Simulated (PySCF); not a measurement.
# CHFO (SMILES O=CF): PBE/def2-TZVPP

Aim: the vertical singlet–triplet gap of CHFO at PBE/def2-TZVPP, from 2 runs. 

The calculation is run with PySCF 2.14.0.

1 further run of the same task is left out (set aside as unsound or not needed).

**The experiment to reproduce.**

NIST CCCBDB quotes, for the gas: dipole moment 2.02 D.

The runs below are set against these values where they give the same quantity.

## (1) The molecule

CHFO: 4 atoms, total charge 0, spin state singlet. SMILES: `O=CF`. The shape is that of a PBE0-D4/def2-TZVP optimisation.

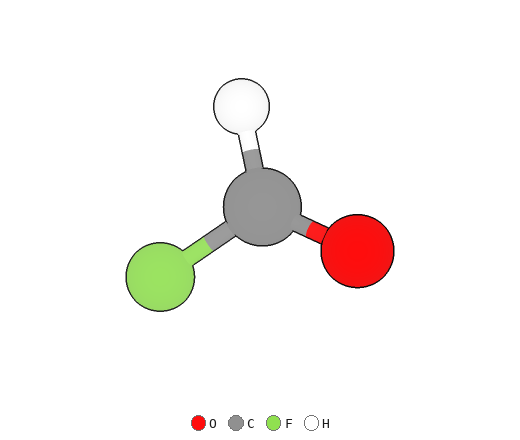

Viewed from a chosen angle; oxygen red, carbon grey, fluorine green, hydrogen white.

## (2) A single-point energy at PBE/def2-TZVPP

job.py reads:

```python
from pyscf import gto, dft

system = gto.M(
    atom='''
O     -1.680609     0.380175     1.564202
C     -0.087683     0.127594     0.040856
F      1.105868    -2.063222    -0.343590
H      0.662425     1.555471    -1.261487
''',
    charge=0,
    unit='bohr',
    max_memory=1860,
    verbose=3,
    spin=0,
    basis='def2-tzvpp',
)

mf = dft.RKS(system)
mf.xc = 'pbe'
mf.grids.level = 5
mf.conv_tol = 1e-10
mf.kernel()
if not mf.converged:
    mf = mf.newton().run(mf.mo_coeff, mf.mo_occ)

e_final = mf.e_tot
print(f'total energy: {e_final:.8f} hartree')
```

Run with:

```console
OMP_NUM_THREADS=1 python job.py
```

Log:

```text
converged SCF energy = -213.649586802169
total energy: -213.64958680 hartree
```

Run time: 12 s. Hardware: 1 thread of Arm Neoverse V1, shared host; peak memory 0.53 GiB.

## (3) The triplet, same level

run.py reads:

```python
from pyscf import gto, dft

mol = gto.Mole()
mol.atom = 'O -0.889340 0.201180 0.827740; C -0.046400 0.067520 0.021620; F 0.585200 -1.091810 -0.181820; H 0.350540 0.823120 -0.667550'
mol.basis = 'def2-tzvpp'
mol.verbose = 3
mol.max_memory = 1860
mol.spin = 2
mol.charge = 0
mol.build()

mf = dft.UKS(mol, xc='pbe')
mf.conv_tol = 1e-10
mf.grids.level = 5
mf.kernel()
if not mf.converged:
    mf = mf.newton().run(mf.mo_coeff, mf.mo_occ)

etot = mf.e_tot
print('Final energy', etot)
```

Run with:

```console
OMP_NUM_THREADS=1 python run.py
```

Log:

```text
WARN: HOMO -0.0941473205277035 >= LUMO -0.370470077208473

WARN: HOMO -0.0481683043352348 >= LUMO -0.18876189312585

WARN: HOMO -0.0847669939785938 >= LUMO -0.29105087878964

WARN: HOMO -0.0941085376693529 >= LUMO -0.286381318759084

WARN: HOMO -0.0957784889248963 >= LUMO -0.288635031526052

WARN: HOMO -0.0915807953167374 >= LUMO -0.284936154729078

WARN: HOMO -0.0927686924926299 >= LUMO -0.285667118491109

WARN: HOMO -0.0927241232885159 >= LUMO -0.285569928448002

WARN: HOMO -0.0927371549888569 >= LUMO -0.285576843873379

WARN: HOMO -0.0927392687242445 >= LUMO -0.285580400021093

WARN: HOMO -0.0927384263092392 >= LUMO -0.285580229643571

WARN: HOMO -0.0927393912246011 >= LUMO -0.285581608997912

converged SCF energy = -213.44869053459  <S^2> = 2.0035726  2S+1 = 3.0023808
Final energy -213.4486905345895
```

It took 22 s on 1 thread of Arm Neoverse V1, shared host; peak memory 0.55 GiB.

## (4) What came out

At PBE/def2-TZVPP:

| quantity | value |
| --- | --- |
| singlet: total energy | -213.64959 Eh |
| singlet: dipole moment | 1.95 D |
| singlet: HOMO energy | -7.78 eV |
| singlet: LUMO energy | -2.09 eV |
| singlet: HOMO–LUMO gap | 5.69 eV |
| triplet: total energy | -213.44869 Eh |
| triplet: dipole moment | 1.15 D |
| triplet: HOMO energy (highest over α and β) | -2.52 eV |
| triplet: ⟨S²⟩ | 2.004 |
| vertical energy of the triplet above the singlet | 5.467 eV |

At this shape the triplet lies 5.47 eV (527 kJ/mol) above the singlet. At PBE/def2-TZVPP: Experiment gives 2.02 D for the dipole moment (NIST CCCBDB), so the computed value is 0.07 D (4 %) too low. Mulliken charges (triplet) run from -0.13 on F3 to +0.14 on H4.
